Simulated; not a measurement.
# AlN (triplet): correlated methods under varied settings at distance Al1–N2 = 2.230 Å

What do other methods and options give for AlN (triplet) at this geometry, and how long do they take?

Method: the settings change from run to run; program: unnamed code, Gaussian basis.

19 further runs of the same task are left out: 2 for a known fault of the program, 11 that didn't finish, 6 set aside as unsound or not needed.

## Step 1: The system

The geometry derives from a PBE0/def2-TZVP stationary point (not a proven minimum). One bond is set to the value named and the two fragments are kept rigid.

2 atoms, charge 0, spin multiplicity 3.

Atoms are counted from 1 here; the program's logs count them from 0.

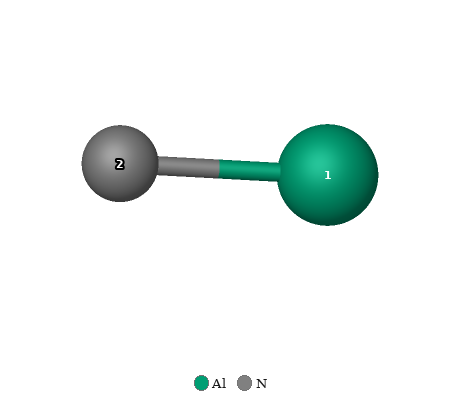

The structure; aluminium teal, nitrogen grey; atoms are numbered from 1 in the order of the file.

## Step 2: CCSD(T) on ROHF/def2-SVP

Contents of in.yaml:

```yaml
crystal:
  periodic: [false, false, false]
  atoms:
    - {symbol: Al, position_ang: [0.000000, 0.000000, 0.000000]}
    - {symbol: N, position_ang: [0.000000, 0.000000, 2.230000]}
basis:
  gaussian: {orbitals: def2-SVP}
magnetization: {spin_polarized: false, initial_magnetization: 2}
correlation: {method: ccsd_t, electrons: outside_noble_gas, diis_vectors: 12}
```

On the command line:

```bash
$ dft run in.yaml --threads 1 --pin off --events-out ev --progress --plain --max-ram 2393MiB
```

Output:

```text
Functional definition: HF
  name "HF"
  cite "Fock, Z. Phys. 61, 126 (1930) doi:10.1007/BF01340294"
  parent pbe
  exchange = exact_x
  correlation = 0
298 factors; integrals over basis functions are off by at most 6.1e-4 eV
mean field evaluation 1: about -8053.5846 eV, gradient 2.2e1 eV
mean field evaluation 2: about -8053.5950 eV, gradient 2.2e1 eV
mean field evaluation 4: about -8056.5432 eV, gradient 3.9e0 eV
mean field evaluation 8: about -8057.3490 eV, gradient 4.7e-1 eV
mean field evaluation 16: about -8057.3562 eV, gradient 1.4e-6 eV
mean field evaluation 32: about -8053.5854 eV, gradient 2.2e1 eV
mean field evaluation 64: about -8057.3562 eV, gradient 1.7e-6 eV
mean field evaluation 96: about -8053.4729 eV, gradient 4.3e-1 eV
mean field evaluation 128: about -8057.3562 eV, gradient 3.0e-4 eV
mean field evaluation 160: about -8050.6374 eV, gradient 3.0e-1 eV
mean field evaluation 192: about -8058.2844 eV, gradient 5.4e-1 eV
mean field evaluation 224: about -8053.4612 eV, gradient 1.5e-1 eV
mean field evaluation 256: about -8054.2853 eV, gradient 2.2e0 eV
mean field evaluation 288: about -8053.4133 eV, gradient 1.0e0 eV
mean field evaluation 320: about -8053.6330 eV, gradient 3.3e-1 eV
mean field evaluation 352: about -8052.9511 eV, gradient 7.9e-4 eV
mean field evaluation 384: about -8051.5364 eV, gradient 8.7e-1 eV
mean field evaluation 416: about -8051.6874 eV, gradient 4.4e0 eV
mean field evaluation 448: about -8057.3562 eV, gradient 9.3e-4 eV
mean field evaluation 480: about -8053.4517 eV, gradient 7.4e-1 eV
mean field -8058.28765469 eV, -296.1366092062 hartree, gradient 7.5e-6 eV, S^2 2.000000; 9 other end points of the search recorded, 0 dependent functions left out
mean field evaluation 512: about -8058.1392 eV, gradient 1.4e0 eV
mean field evaluation 544: about -8058.4821 eV, gradient 1.1e-1 eV
mean field evaluation 576: about -8057.4416 eV, gradient 4.2e0 eV
determinant -8058.28765469 eV, -296.1366092062 hartree, with singles and doubles -8063.00658730 eV, -296.3100267811 hartree
determinant -8057.35621145 eV, -296.1023792986 hartree, with singles and doubles -8062.32891523 eV, -296.2851227918 hartree
6 core orbitals not correlated: weight in the atoms' cores, before any rotation towards them, 1.000 or more for the frozen orbitals, at most 0.000 for the correlated occupied ones
reference -8058.28765469 eV, -296.1366092062 hartree; 5, 3 occupied and 21, 23 virtual orbitals, 298 factors
second order -3.77765131 eV of doubles, -0.09721459 eV of singles
cycle   1  -4.71945108 eV  change   -5.2e-4 eV  update   1.3e-3
cycle   2  -4.71985500 eV  change   -4.0e-4 eV  update   9.3e-4
cycle   3  -4.72017070 eV  change   -3.2e-4 eV  update   5.6e-4
cycle   4  -4.72023337 eV  change   -6.3e-5 eV  update   2.5e-4
cycle   5  -4.72049367 eV  change   -2.6e-4 eV  update   1.2e-4
cycle   6  -4.72059695 eV  change   -1.0e-4 eV  update   5.6e-5
cycle   7  -4.72054399 eV  change    5.3e-5 eV  update   2.4e-5
cycle   8  -4.72050814 eV  change    3.6e-5 eV  update   8.5e-6
cycle   9  -4.72050703 eV  change    1.1e-6 eV  update   2.6e-6
perturbative correction -0.11869320 eV, -0.0043618945 hartree
Total energy: -8063.12685491 eV, -296.3144465344 hartree
```

Wall time 1.5 s (1 thread of Arm Neoverse V1, shared host).

From the report: correlation -4.8392 eV; T1 0.032; largest double amplitude 0.08.

## Step 3: BCCD(T) on ROHF/6-31G

Contents of in.yaml:

```yaml
crystal:
  periodic: [false, false, false]
  atoms:
    - {symbol: Al, position_ang: [0.000000, 0.000000, 0.000000]}
    - {symbol: N, position_ang: [0.000000, 0.000000, 2.230000]}
basis:
  gaussian: {orbitals: 6-31G}
magnetization: {spin_polarized: false, initial_magnetization: 2}
correlation: {method: bccd_t, electrons: valence, diis_vectors: 12}
accuracy: high
scf: {omitted_lower_state_checks: [cluster_reference]}
```

The command is unchanged.

Output:

```text
Functional definition: HF
  name "HF"
  cite "Fock, Z. Phys. 61, 126 (1930) doi:10.1007/BF01340294"
  parent pbe
  exchange = exact_x
  correlation = 0
these checks for a lower state are left out or cut short: cluster_reference
466 factors; integrals over basis functions are off by at most 2.6e-9 eV
mean field evaluation 1: about -8056.5887 eV, gradient 2.2e1 eV
mean field evaluation 2: about -8056.6196 eV, gradient 2.2e1 eV
mean field evaluation 4: about -8059.4373 eV, gradient 3.8e0 eV
mean field evaluation 8: about -8060.1822 eV, gradient 1.4e0 eV
mean field evaluation 16: about -8060.2003 eV, gradient 3.2e-2 eV
mean field evaluation 32: about -8060.2003 eV, gradient 4.8e-8 eV
mean field evaluation 64: about -8060.2003 eV, gradient 9.1e-6 eV
mean field evaluation 96: about -8056.4241 eV, gradient 5.7e-1 eV
mean field evaluation 128: about -8060.2003 eV, gradient 6.0e-5 eV
mean field -8061.08637668 eV, -296.2394603424 hartree, gradient 2.0e-8 eV, S^2 2.000000; 7 other end points of the search recorded, 0 dependent functions left out
6 core orbitals not correlated: weight in the atoms' cores, before any rotation towards them, 1.000 or more for the frozen orbitals, at most 0.000 for the correlated occupied ones
reference -8061.08637668 eV, -296.2394603424 hartree; 5, 3 occupied and 11, 13 virtual orbitals, 466 factors
second order -2.24853653 eV of doubles, -0.03914078 eV of singles
cycle   1  -2.70492571 eV  change   -4.2e-1 eV  update   8.4e-2
cycle   2  -2.91889709 eV  change   -2.1e-1 eV  update   3.8e-2
cycle   3  -2.97539177 eV  change   -5.6e-2 eV  update   2.0e-2
cycle   4  -2.96579632 eV  change    9.6e-3 eV  update   8.0e-3
cycle   5  -2.97026865 eV  change   -4.5e-3 eV  update   3.5e-3
cycle   6  -2.97021631 eV  change    5.2e-5 eV  update   1.7e-3
cycle   7  -2.97027830 eV  change   -6.2e-5 eV  update   1.0e-3
cycle   8  -2.97154356 eV  change   -1.3e-3 eV  update   6.5e-4
cycle   9  -2.97202597 eV  change   -4.8e-4 eV  update   3.5e-4
cycle  10  -2.97191480 eV  change    1.1e-4 eV  update   1.4e-4
cycle  11  -2.97204158 eV  change   -1.3e-4 eV  update   6.0e-5
cycle  12  -2.97204463 eV  change   -3.1e-6 eV  update   2.6e-5
cycle  13  -2.97203383 eV  change    1.1e-5 eV  update   1.0e-5
cycle  14  -2.97204033 eV  change   -6.5e-6 eV  update   3.9e-6
cycle  15  -2.97204045 eV  change   -1.2e-7 eV  update   2.0e-6
cycle  16  -2.97204059 eV  change   -1.4e-7 eV  update   1.0e-6
cycle  17  -2.97204031 eV  change    2.8e-7 eV  update   4.8e-7
cycle  18  -2.97204046 eV  change   -1.6e-7 eV  update   1.9e-7
cycle  19  -2.97204044 eV  change    2.2e-8 eV  update   8.0e-8
cycle  20  -2.97204045 eV  change   -8.7e-9 eV  update   4.3e-8
cycle  21  -2.97204046 eV  change   -1.0e-8 eV  update   2.7e-8
cycle  22  -2.97204024 eV  change    2.2e-7 eV  update   7.2e-8
cycle  23  -2.97204022 eV  change    1.6e-8 eV  update   3.0e-8
cycle  24  -2.97204022 eV  change    4.3e-9 eV  update   1.2e-8
cycle  25  -2.97204021 eV  change    2.4e-9 eV  update   5.9e-9
cycle  26  -2.97204021 eV  change    3.8e-9 eV  update   3.1e-9
cycle  27  -2.97204021 eV  change    2.2e-9 eV  update   1.4e-9
cycle  28  -2.97204021 eV  change  -2.6e-10 eV  update  6.5e-10
perturbative correction -0.06635427 eV, -0.0024384745 hartree
Total energy: -8064.12477116 eV, -296.3511192801 hartree
Checks for a lower state left out: cluster_reference
```

Run time: 0.78 s. Hardware: 1 thread of Arm Neoverse V1, shared host.

From the report: correlation -3.0384 eV; largest double amplitude 0.08.

## Step 4: CCSDT(Q) on ROHF/6-31G

Contents of in.yaml:

```yaml
crystal:
  periodic: [false, false, false]
  atoms:
    - {symbol: Al, position_ang: [0.000000, 0.000000, 0.000000]}
    - {symbol: N, position_ang: [0.000000, 0.000000, 2.230000]}
basis:
  gaussian: {orbitals: 6-31G}
magnetization: {spin_polarized: false, initial_magnetization: 2}
hamiltonian: {pseudopotentials: {relativity: none}}
correlation: {method: ccsdt_q, electrons: outside_noble_gas}
```

The command is unchanged.

Output:

```text
Functional definition: HF
  name "HF"
  cite "Fock, Z. Phys. 61, 126 (1930) doi:10.1007/BF01340294"
  parent pbe
  exchange = exact_x
  correlation = 0
452 factors; integrals over basis functions are off by at most 1.2e-7 eV
mean field evaluation 1: about -8056.5902 eV, gradient 2.2e1 eV
mean field evaluation 2: about -8056.6204 eV, gradient 2.2e1 eV
mean field evaluation 4: about -8059.4377 eV, gradient 3.8e0 eV
mean field evaluation 8: about -8060.1825 eV, gradient 1.4e0 eV
mean field evaluation 16: about -8060.2003 eV, gradient 1.9e-6 eV
mean field evaluation 32: about -8061.0864 eV, gradient 3.3e-4 eV
mean field evaluation 64: about -8060.2003 eV, gradient 1.0e-2 eV
mean field evaluation 96: about -8061.0836 eV, gradient 6.6e-1 eV
mean field evaluation 128: about -8060.2003 eV, gradient 1.6e-2 eV
mean field evaluation 160: about -8060.4391 eV, gradient 1.1e1 eV
mean field evaluation 192: about -8059.6771 eV, gradient 5.1e0 eV
mean field evaluation 224: about -8056.4301 eV, gradient 4.4e-1 eV
mean field evaluation 256: about -8056.8439 eV, gradient 5.5e-4 eV
mean field evaluation 288: about -8056.2654 eV, gradient 8.4e0 eV
mean field evaluation 320: about -8055.9419 eV, gradient 1.6e-1 eV
mean field evaluation 352: about -8054.7659 eV, gradient 4.5e-3 eV
mean field evaluation 384: about -8054.6412 eV, gradient 1.0e0 eV
mean field evaluation 416: about -8060.1042 eV, gradient 2.7e0 eV
mean field evaluation 448: about -8056.6992 eV, gradient 2.1e-2 eV
mean field evaluation 480: about -8056.4573 eV, gradient 4.6e-4 eV
mean field -8061.08637666 eV, -296.2394603415 hartree, gradient 7.7e-6 eV, S^2 2.000000; 7 other end points of the search recorded, 0 dependent functions left out
mean field evaluation 512: about -8060.8553 eV, gradient 2.2e-4 eV
mean field evaluation 544: about -8061.2380 eV, gradient 4.8e-2 eV
mean field evaluation 576: about -8060.8553 eV, gradient 7.8e-5 eV
mean field evaluation 608: about -8060.8553 eV, gradient 1.2e-4 eV
determinant -8061.08637666 eV, -296.2394603415 hartree, with singles and doubles -8064.06806980 eV, -296.3490355436 hartree
determinant -8060.20034947 eV, -296.2068994432 hartree, with singles and doubles -8063.56742630 eV, -296.3306372342 hartree
determinant -8061.08637666 eV, -296.2394603415 hartree, with singles and doubles -8064.07062686 eV, -296.3491295139 hartree
determinant -8060.20034947 eV, -296.2068994432 hartree, with singles and doubles -8063.57978706 eV, -296.3310914836 hartree
6 core orbitals not correlated: weight in the atoms' cores, before any rotation towards them, 1.000 or more for the frozen orbitals, at most 0.000 for the correlated occupied ones
reference -8061.08637666 eV, -296.2394603415 hartree; 5, 3 occupied and 11, 13 virtual orbitals, 452 factors
second order -2.24853650 eV of doubles, -0.03914080 eV of singles
cycle   1  -2.67717687 eV  change   -3.9e-1 eV  update   8.7e-2
cycle   2  -2.91079705 eV  change   -2.3e-1 eV  update   4.3e-2
cycle   3  -3.03574344 eV  change   -1.2e-1 eV  update   2.9e-2
cycle   4  -3.04213718 eV  change   -6.4e-3 eV  update   9.9e-3
cycle   5  -3.04639074 eV  change   -4.3e-3 eV  update   6.3e-3
cycle   6  -3.05147119 eV  change   -5.1e-3 eV  update   3.5e-3
cycle   7  -3.05293914 eV  change   -1.5e-3 eV  update   2.5e-3
cycle   8  -3.05384415 eV  change   -9.1e-4 eV  update   1.8e-3
cycle   9  -3.05526727 eV  change   -1.4e-3 eV  update   1.0e-3
cycle  10  -3.05558176 eV  change   -3.1e-4 eV  update   4.6e-4
cycle  11  -3.05571085 eV  change   -1.3e-4 eV  update   2.4e-4
cycle  12  -3.05573313 eV  change   -2.2e-5 eV  update   1.1e-4
cycle  13  -3.05572479 eV  change    8.3e-6 eV  update   6.7e-5
cycle  14  -3.05573625 eV  change   -1.1e-5 eV  update   4.0e-5
cycle  15  -3.05575182 eV  change   -1.6e-5 eV  update   2.2e-5
cycle  16  -3.05575515 eV  change   -3.3e-6 eV  update   1.3e-5
cycle  17  -3.05575831 eV  change   -3.2e-6 eV  update   7.4e-6
cycle  18  -3.05575893 eV  change   -6.2e-7 eV  update   4.6e-6
cycle  19  -3.05575932 eV  change   -3.9e-7 eV  update   2.7e-6
cycle  20  -3.05575992 eV  change   -6.0e-7 eV  update   1.9e-6
cycle  21  -3.05576074 eV  change   -8.2e-7 eV  update   1.3e-6
cycle  22  -3.05576123 eV  change   -4.8e-7 eV  update   9.2e-7
cycle  23  -3.05576172 eV  change   -4.9e-7 eV  update   6.3e-7
cycle  24  -3.05576205 eV  change   -3.4e-7 eV  update   4.3e-7
perturbative correction -0.00755205 eV, -0.0002775328 hartree
Total energy: -8064.14969076 eV, -296.3520350585 hartree
```

Wall time 3.2 s (1 thread of Arm Neoverse V1, shared host).

From the report: correlation -3.0633 eV; T1 0.033; largest double amplitude 0.08.

## Step 5: HF/aug-cc-pVDZ

Contents of in.yaml:

```yaml
crystal:
  periodic: [false, false, false]
  atoms:
    - {symbol: Al, position_ang: [0.000000, 0.000000, 0.000000]}
    - {symbol: N, position_ang: [0.000000, 0.000000, 2.230000]}
basis:
  gaussian: {orbitals: aug-cc-pVDZ}
magnetization: {spin_polarized: true, initial_magnetization: 2}
hamiltonian: {xc: hf}
output: {forces: true, orbitals: {seedname: orbitals}}
```

Launched as before.

Output:

```text
Functional definition: HF
  name "HF"
  cite "Fock, Z. Phys. 61, 126 (1930) doi:10.1007/BF01340294"
  parent pbe
  exchange = exact_x
  correlation = 0
503 factors; integrals over basis functions are off by at most 8.8e-4 eV
mean field evaluation 1: about -8058.0831 eV, gradient 2.0e1 eV
mean field evaluation 2: about -8058.0863 eV, gradient 2.0e1 eV
mean field evaluation 4: about -8061.4040 eV, gradient 2.7e0 eV
mean field evaluation 8: about -8061.6476 eV, gradient 5.8e-1 eV
mean field evaluation 16: about -8061.8339 eV, gradient 7.7e-2 eV
mean field evaluation 32: about -8062.4095 eV, gradient 3.4e-2 eV
mean field evaluation 64: about -8062.1214 eV, gradient 1.9e0 eV
mean field evaluation 96: about -8059.5348 eV, gradient 1.2e1 eV
mean field evaluation 128: about -8061.3435 eV, gradient 1.2e1 eV
mean field evaluation 160: about -8061.6289 eV, gradient 6.9e-1 eV
mean field evaluation 192: about -8061.4796 eV, gradient 2.5e0 eV
mean field -8062.41023644 eV, -296.2881112911 hartree, gradient 1.0e-7 eV, S^2 2.062448; 3 other end points of the search recorded, 0 dependent functions left out
the calculation of the forces begins
reference -8062.41023644 eV, -296.2881112911 hartree; 11, 9 occupied and 39, 41 virtual orbitals, 503 factors
Total energy: -8062.41023644 eV, -296.2881112911 hartree
Atom 0 at     0.000000     0.000000     0.000000 Å, force     0.000000     0.000000     1.888353 eV/Å
Atom 1 at     0.000000     0.000000     2.230000 Å, force    -0.000000    -0.000000    -1.888353 eV/Å
Dipole moment:     0.000000     0.000000    -0.578490 e Å
```

It took 1.5 s on 1 thread of Arm Neoverse V1, shared host.

From the report: ⟨S²⟩ of the determinant 2.062 (pure triplet: 2.00).

## Step 6: CISD/6-31G

Contents of in.yaml:

```yaml
crystal:
  periodic: [false, false, false]
  atoms:
    - {symbol: Al, position_ang: [0.000000, 0.000000, 0.000000]}
    - {symbol: N, position_ang: [0.000000, 0.000000, 2.230000]}
basis:
  gaussian: {orbitals: 6-31G}
magnetization: {spin_polarized: false, initial_magnetization: 2}
correlation: {active_space: {ras: {orbitals: [9, 2, 11], electrons: 20, max_holes: 2, max_particles: 2}, fixed_orbitals: true}}
```

Launched as before.

Output:

```text
Functional definition: HF
  name "HF"
  cite "Fock, Z. Phys. 61, 126 (1930) doi:10.1007/BF01340294"
  parent pbe
  exchange = exact_x
  correlation = 0
270 factors; integrals over basis functions are off by at most 1.4e-4 eV
mean field evaluation 1: about -8056.5927 eV, gradient 2.2e1 eV
mean field evaluation 2: about -8056.6216 eV, gradient 2.2e1 eV
mean field evaluation 4: about -8059.4380 eV, gradient 3.8e0 eV
mean field evaluation 8: about -8060.1829 eV, gradient 1.4e0 eV
mean field evaluation 16: about -8060.2003 eV, gradient 1.9e-6 eV
mean field evaluation 32: about -8061.0863 eV, gradient 3.3e-4 eV
mean field evaluation 64: about -8060.2003 eV, gradient 1.3e-5 eV
mean field evaluation 96: about -8060.1998 eV, gradient 1.5e-1 eV
mean field -8061.08634544 eV, -296.2394591942 hartree, gradient 7.7e-6 eV, S^2 2.000000; 7 other end points of the search recorded, 0 dependent functions left out
reference -8061.08634544 eV, -296.2394591942 hartree; 11, 9 occupied and 11, 13 virtual orbitals, 270 factors
state -8064.00877712 eV, -296.3468565776 hartree
Total energy: -8064.00877712 eV, -296.3468565776 hartree
```

It took 3.7 s on 1 thread of Arm Neoverse V1, shared host.

From the report: 22,128 determinants.

## Step 7: MRCISD+Q(8,6)/6-31G

Contents of in.yaml:

```yaml
crystal:
  periodic: [false, false, false]
  atoms:
    - {symbol: Al, position_ang: [0.000000, 0.000000, 0.000000]}
    - {symbol: N, position_ang: [0.000000, 0.000000, 2.230000]}
basis:
  gaussian: {orbitals: 6-31G}
magnetization: {spin_polarized: false, initial_magnetization: 2}
hamiltonian: {pseudopotentials: {relativity: none}}
correlation: {method: fic_mrcisd_q, electrons: valence, active_space: {window: {electrons: 8, orbitals: 6}}}
```

The command is unchanged.

Output:

```text
Functional definition: HF
  name "HF"
  cite "Fock, Z. Phys. 61, 126 (1930) doi:10.1007/BF01340294"
  parent pbe
  exchange = exact_x
  correlation = 0
270 factors; integrals over basis functions are off by at most 1.4e-4 eV
mean field evaluation 1: about -8056.5927 eV, gradient 2.2e1 eV
mean field evaluation 2: about -8056.6216 eV, gradient 2.2e1 eV
mean field evaluation 4: about -8059.4380 eV, gradient 3.8e0 eV
mean field evaluation 8: about -8060.1829 eV, gradient 1.4e0 eV
mean field evaluation 16: about -8060.2003 eV, gradient 1.9e-6 eV
mean field evaluation 32: about -8061.0863 eV, gradient 3.3e-4 eV
mean field evaluation 64: about -8060.2003 eV, gradient 1.3e-5 eV
mean field evaluation 96: about -8060.1998 eV, gradient 1.5e-1 eV
mean field -8061.08634544 eV, -296.2394591942 hartree, gradient 7.7e-6 eV, S^2 2.000000; 7 other end points of the search recorded, 0 dependent functions left out
reference -8061.08634544 eV, -296.2394591942 hartree; 11, 9 occupied and 11, 13 virtual orbitals, 270 factors
state -8061.80477741 eV, -296.2658610822 hartree
contracted CI cycle   1: correlation 0.00000000 eV, 0.0000000000 hartree, residual 1.04e1 eV
contracted CI cycle   2: correlation -1.95369780 eV, -0.0717970699 hartree, residual 2.77e0 eV
contracted CI cycle   3: correlation -2.14743147 eV, -0.0789166509 hartree, residual 9.48e-1 eV
contracted CI cycle   4: correlation -2.17194704 eV, -0.0798175815 hartree, residual 3.05e-1 eV
contracted CI cycle   5: correlation -2.17427579 eV, -0.0799031617 hartree, residual 1.13e-1 eV
contracted CI cycle   6: correlation -2.17460484 eV, -0.0799152540 hartree, residual 4.22e-2 eV
contracted CI cycle   7: correlation -2.17465772 eV, -0.0799171972 hartree, residual 1.56e-2 eV
contracted CI cycle   8: correlation -2.17466349 eV, -0.0799174093 hartree, residual 5.31e-3 eV
contracted CI cycle   9: correlation -2.17466408 eV, -0.0799174309 hartree, residual 1.56e-3 eV
contracted CI cycle  10: correlation -2.17466413 eV, -0.0799174327 hartree, residual 3.99e-4 eV
state -8061.80477741 eV, -296.2658610822 hartree; corrected -8064.14224297 eV, -296.3517613573 hartree
state -8061.44820158 eV, -296.2527571622 hartree
contracted CI cycle   1: correlation 0.00000000 eV, 0.0000000000 hartree, residual 1.16e1 eV
contracted CI cycle   2: correlation -2.33766827 eV, -0.0859077246 hartree, residual 2.06e0 eV
contracted CI cycle   3: correlation -2.47451715 eV, -0.0909368280 hartree, residual 7.92e-1 eV
contracted CI cycle   4: correlation -2.49067256 eV, -0.0915305284 hartree, residual 2.35e-1 eV
contracted CI cycle   5: correlation -2.49225890 eV, -0.0915888254 hartree, residual 7.28e-2 eV
contracted CI cycle   6: correlation -2.49239692 eV, -0.0915938972 hartree, residual 2.60e-2 eV
contracted CI cycle   7: correlation -2.49241254 eV, -0.0915944716 hartree, residual 9.29e-3 eV
contracted CI cycle   8: correlation -2.49241480 eV, -0.0915945543 hartree, residual 2.92e-3 eV
contracted CI cycle   9: correlation -2.49241502 eV, -0.0915945625 hartree, residual 8.44e-4 eV
state -8061.44820158 eV, -296.2527571622 hartree; corrected -8064.13398023 eV, -296.3514577070 hartree
state -8061.80477741 eV, -296.2658610822 hartree; corrected -8064.14224297 eV, -296.3517613573 hartree
Total energy: -8064.14224297 eV, -296.3517613573 hartree
```

Wall time 1.3 s (1 thread of Arm Neoverse V1, shared host).

From the report: 44 determinants; active occupations 2.00, 2.00, 1.94, 1.00, 1.00, 0.06.

(Continued in part 2 of 2.)
